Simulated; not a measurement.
# CaMn2Bi2: which magnetic order is lowest

Aim: find out whether CaMn2Bi2 carries moments, and which collinear order costs least.

Method: PBEsol; plane-wave spin-polarised DFT, collinear, PAW, self-consistent single point; PAW set soft_1.

The experiments to compare with:

For CaMn2Bi2, trigonal CaAl2Si2-type (bulk crystal), “Metallic behavior induced by potassium doping of the trigonal antiferromagnetic insulator EuMn2As2” (2016, arxiv:1606.03969) quotes earlier work: moment (ordered moment per Mn) 3.85 μB [literature value compiled in a comparison table].

Most raw output is cut from this account.

## 1. The starting structure

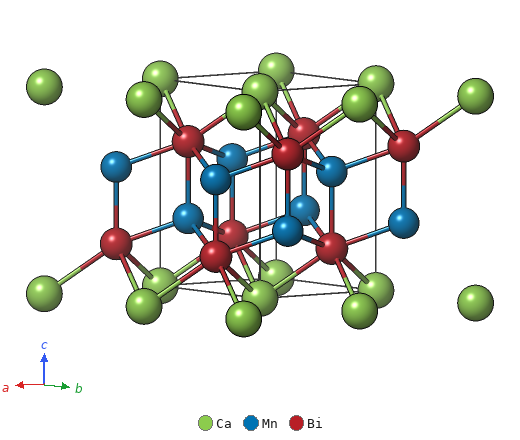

Start, viewed from a free direction; calcium green, manganese blue, bismuth red. 2×2×1 cells are drawn. Bonds to atoms that aren't drawn are left out. Some periodic images of atoms are drawn too.

## 2. Run 1 (ferro ++)

The first start has every moment pointing the same way.

Contents of input.yaml:

```yaml
crystal:
  lattice:
    - [4.6263818529, 0.0, 0.0]
    - [-2.3131909265, 4.0065642123, 0.0]
    - [0.0, 0.0, 7.728792]
  atoms:
    - { symbol: Ca, position: [0.0, 0.0, 0.0] }
    - { symbol: Mn, position: [0.66666667, 0.33333333, 0.620735], spin: 3.5 }
    - { symbol: Mn, position: [0.33333333, 0.66666667, 0.379265], spin: 3.5 }
    - { symbol: Bi, position: [0.66666667, 0.33333333, 0.248809] }
    - { symbol: Bi, position: [0.33333333, 0.66666667, 0.751191] }
magnetization:
  spin_polarized: true
kpoints:
  mp_grid: { grid: [10, 10, 6] }
hamiltonian:
  xc: pbesol
  pseudopotentials: { kind: paw, paw: { folder: soft_1 }, xc_functional: pbe }
scf:
  occupations: { method: fermi_dirac, width: 0.1 }
  lower_state_search: "off"
checkpoint:
  write: ground.run
  compress: false
  write_wavefunctions: false
  write_every: 100000
```

Launch:

```console
$ dft run input.yaml --threads 4 --pin off --max-ram 8192MiB --backend cpu --events-out ev --progress --plain --runs-dir out
```

Run time: 19 s. Hardware: 4 threads of Arm Neoverse V2, shared host; peak memory 0.88 GiB; 70 s of CPU time.

Site moment by atom:

```
atom  site moment (μB)
 Ca1              0.06
 Mn2              4.14
 Mn3              4.14
 Bi4             -0.01
 Bi5             -0.01
```

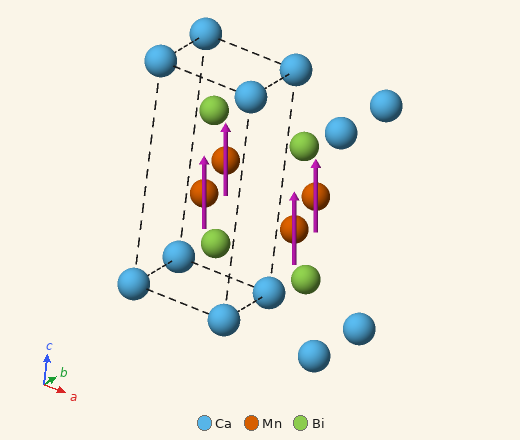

Site moment as arrows, the longest 4.14 μB. Up and down stand for the sign. Arrows give size and sign along the axis of quantisation, drawn up and down the page. 2×1×1 cells are drawn. Some periodic images of atoms are drawn too.

The run ends ferromagnetic, with moments up to 4.14 μB.

## 3. Run 2 (antiferro +−)

Now an order with opposed moments, at the same cutoff and smearing.

Edit input.yaml of step 2 so:

```diff
@@ -8,3 +8,3 @@
     - { symbol: Mn, position: [0.66666667, 0.33333333, 0.620735], spin: 3.5 }
-    - { symbol: Mn, position: [0.33333333, 0.66666667, 0.379265], spin: 3.5 }
+    - { symbol: Mn, position: [0.33333333, 0.66666667, 0.379265], spin: -3.5 }
     - { symbol: Bi, position: [0.66666667, 0.33333333, 0.248809] }
```

The job ended after 29 s (4 threads; peak memory 0.89 GiB).

Site moment by atom:

```
atom  site moment (μB)
 Ca1              0.00
 Mn2              4.10
 Mn3             -4.10
 Bi4              0.00
 Bi5              0.00
```

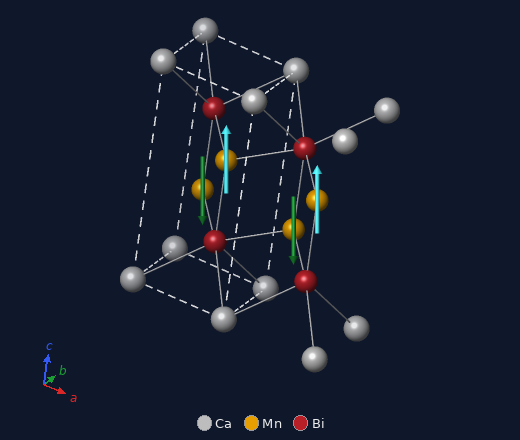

Site moment as arrows, the longest 4.10 μB. Up and down stand for the sign. Arrows give size and sign along the axis of quantisation, drawn up and down the page. The two directions have two colours. Bonds to atoms that aren't drawn are left out. 2×1×1 cells are drawn. Some periodic images of atoms are drawn too.

The run ends antiferromagnetic, with moments up to 4.10 μB, 88.6 meV an atom below the first run in free energy.

## 4. Run 3 (antiferro q=(0,0,1/2) +−+−)

Wavevectors q are in fractions of the reciprocal vectors of the first cell as typed.

The cell is doubled to 10 atoms to hold this order.

input.yaml, the sections that differ from step 3:

```yaml
crystal:
  lattice:
    - [4.6263818529, 0.0, 0.0]
    - [-2.3131909265, 4.0065642123, 0.0]
    - [0.0, 0.0, 15.457584]
  atoms:
    - { symbol: Ca, position: [0.0, 0.0, 0.0] }
    - { symbol: Ca, position: [0.0, 0.0, 0.5] }
    - { symbol: Mn, position: [0.66666667, 0.33333333, 0.3103675], spin: 3.5 }
    - { symbol: Mn, position: [0.66666667, 0.33333333, 0.8103675], spin: -3.5 }
    - { symbol: Mn, position: [0.33333333, 0.66666667, 0.1896325], spin: 3.5 }
    - { symbol: Mn, position: [0.33333333, 0.66666667, 0.6896325], spin: -3.5 }
    - { symbol: Bi, position: [0.66666667, 0.33333333, 0.1244045] }
    - { symbol: Bi, position: [0.66666667, 0.33333333, 0.6244045] }
    - { symbol: Bi, position: [0.33333333, 0.66666667, 0.3755955] }
    - { symbol: Bi, position: [0.33333333, 0.66666667, 0.8755955] }
kpoints:
  mp_grid: { grid: [10, 10, 3] }
# magnetization, hamiltonian, scf, checkpoint: as in step 3
```

The job ended after 17 s (4 threads; peak memory 1.5 GiB; 67 s of CPU time).

Site moment by atom:

```
atom  site moment (μB)
 Ca1              0.00
 Ca2              0.00
 Mn3              4.13
 Mn4             -4.13
 Mn5              4.13
 Mn6             -4.13
 Bi7             -0.02
 Bi8              0.02
 Bi9             -0.02
Bi10              0.02
```

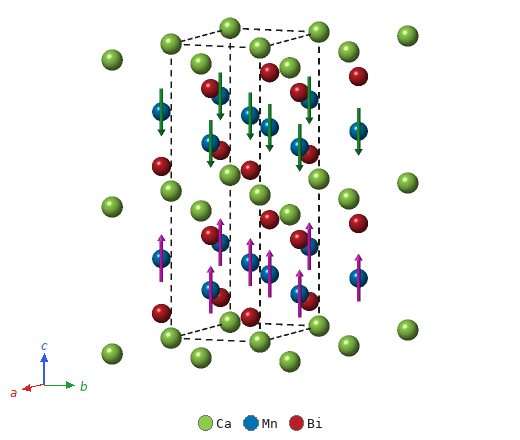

Site moment as arrows, the longest 4.13 μB. Up and down stand for the sign. Arrows give size and sign along the axis of quantisation, drawn up and down the page. The two directions have two colours. 2×2×1 cells are drawn. Some periodic images of atoms are drawn too.

The run ends antiferromagnetic, with moments up to 4.13 μB, 5.17 meV an atom below the first run in free energy.

## 5. Run 4 (antiferro q=(0,0,1/2) +−−+)

The density is converged from the given moments; the state reached depends on that start.

The cell is doubled to 10 atoms to hold this order.

Edit input.yaml of step 4 so:

```diff
@@ -10,4 +10,4 @@
     - { symbol: Mn, position: [0.66666667, 0.33333333, 0.8103675], spin: -3.5 }
-    - { symbol: Mn, position: [0.33333333, 0.66666667, 0.1896325], spin: 3.5 }
-    - { symbol: Mn, position: [0.33333333, 0.66666667, 0.6896325], spin: -3.5 }
+    - { symbol: Mn, position: [0.33333333, 0.66666667, 0.1896325], spin: -3.5 }
+    - { symbol: Mn, position: [0.33333333, 0.66666667, 0.6896325], spin: 3.5 }
     - { symbol: Bi, position: [0.66666667, 0.33333333, 0.1244045] }
```

Wall time 19 s (4 threads); peak memory 1.6 GiB.

The run ends antiferromagnetic, with moments up to 4.10 μB, 85.7 meV an atom below the first run in free energy.

## 6. Run 5 (antiferro q=(0,1/2,0) +−+−)

A self-consistent run from these starting moments shows which magnetic state they lead to.

The cell is doubled to 10 atoms to hold this order.

This run holds the same structure in another cell (b 4.626 → 9.253 Å, c 15.458 → 7.729 Å).

input.yaml, the sections that differ from step 5:

```yaml
crystal:
  lattice:
    - [4.6263818529, 0.0, 0.0]
    - [-4.626381853, 8.0131284246, 0.0]
    - [0.0, 0.0, 7.728792]
  atoms:
    - { symbol: Ca, position: [0.0, 0.0, 0.0] }
    - { symbol: Ca, position: [0.0, 0.5, 0.0] }
    - { symbol: Mn, position: [0.66666667, 0.166666665, 0.620735], spin: 3.5 }
    - { symbol: Mn, position: [0.66666667, 0.666666665, 0.620735], spin: -3.5 }
    - { symbol: Mn, position: [0.33333333, 0.333333335, 0.379265], spin: 3.5 }
    - { symbol: Mn, position: [0.33333333, 0.833333335, 0.379265], spin: -3.5 }
    - { symbol: Bi, position: [0.66666667, 0.166666665, 0.248809] }
    - { symbol: Bi, position: [0.66666667, 0.666666665, 0.248809] }
    - { symbol: Bi, position: [0.33333333, 0.333333335, 0.751191] }
    - { symbol: Bi, position: [0.33333333, 0.833333335, 0.751191] }
kpoints:
  mp_grid: { grid: [10, 5, 6] }
# magnetization, hamiltonian, scf, checkpoint: as in step 5
```

It took 50 s on 4 threads; peak memory 2.8 GiB.

The run ends antiferromagnetic, with moments up to 4.10 μB, 51.5 meV an atom below the first run in free energy.

## 7. The states side by side

Lowest of the starts tried; no proof of the ground state. Ranking, by row:

```
               typed order        final state  order kept  energy over the lowest (meV an atom)  energy (meV a magnetic atom)  largest moment (μB)  net moment (μB a cell)  atoms
              antiferro +-  antiferromagnetic         yes                                     0                             0                4.096                       0      5
antiferro q=(0,0,1/2) +--+  antiferromagnetic         yes                                 2.925                         7.313                4.101                       0     10
antiferro q=(0,1/2,0) +-+-  antiferromagnetic         yes                                 37.12                         92.81                4.097                       0     10
antiferro q=(0,0,1/2) +-+-  antiferromagnetic         yes                                 83.47                         208.7                4.127                       0     10
                  ferro ++      ferromagnetic         yes                                 88.65                         221.6                4.144                   9.039      5
```

## 8. Against a Heisenberg model

Couplings from a run on the lowest state (constrained moments), the nearest shells, then any above a tenth of the largest J:

```
 pair  distance (Å)  mean J (meV)  range within the shell (meV)
Mn–Mn          3.26         -29.2                             0
Mn–Mn          4.63         -6.60                             0
Mn–Mn          5.66         -1.23                             0
Mn–Mn          6.44        -0.293                             0
Mn–Mn          7.31         0.547                             0
Mn–Mn          7.73        -0.300                             0
Mn–Mn          7.93         -1.55                             0
Mn–Mn          8.01         0.384                             0
```

With E = −Σ J e·e over ordered pairs, summed pair by pair out to 11.79 Å, the orders cost (meV a magnetic atom):

```
               typed order  self-consistent  from the couplings
              antiferro +-              0.0                 0.0
antiferro q=(0,0,1/2) +--+              7.3                 7.7
antiferro q=(0,1/2,0) +-+-             92.8                62.0
antiferro q=(0,0,1/2) +-+-            208.7               168.4
                  ferro ++            221.6               190.0
```

## 9. Outcome

| Property | Result |
| --- | --- |
| lowest state found | antiferromagnetic (typed antiferro +−) |
| largest site moment in that state | 4.10 μB |
| net moment a cell in that state | 0 μB |
| next state | antiferromagnetic, 7.31 meV a magnetic atom higher |

Of the runs that finished, the antiferromagnetic state from the start «antiferro +−» lies lowest, with moments up to 4.10 μB, 7.3 meV a magnetic atom below the next, another antiferromagnetic state. The moments on Mn change by no more than 2 % between the orders, so they keep their size. The couplings rank the orders as the self-consistent runs do; the largest miss is 40.3 meV, on an order at 209 meV.

Caveats: Only free energies at a smearing of 0.1 eV are compared; with states at the Fermi level the differences shift at zero width. Only 5 distinct end states were reached, which is no proof of the ground state: further patterns and wavevectors are not in the ranking. Computed site moments are spin alone, inside a sphere; measured ones hold the orbital part as well. The cell is a computed entry of a database, at its computed volume; whether it is the phase that this substance takes at low temperature was not checked, so the results belong to this structure alone. The program's own search for lower states was off in the run that this rests on.

Computed beside measured:

```
        quantity  measured         PBEsol
moment (Mn) (μB)      3.85  4.10 (+6.4 %)
```

Measured values from arxiv:1606.03969 (2016).

**Verdict.** The moment is off by +6.4 %. No cell relaxation is part of this session.

[Logs and program files are shortened in this print: banners, set-up blocks, solver, clock and traceback lines can be left out without a mark of their own.]

[Logs are printed without paths, hosts, clocks, repeated set-up lines and the standing remarks that a program may print on its own settings, such as how far it seeks lower states.]

[Hosts, paths, dates, database ids (printed as entryN), source tags and the programs' standing remarks are cut or masked in the printed files.]

[Where a cell is said to come from a database of computed structures, the database is the Materials Project.]
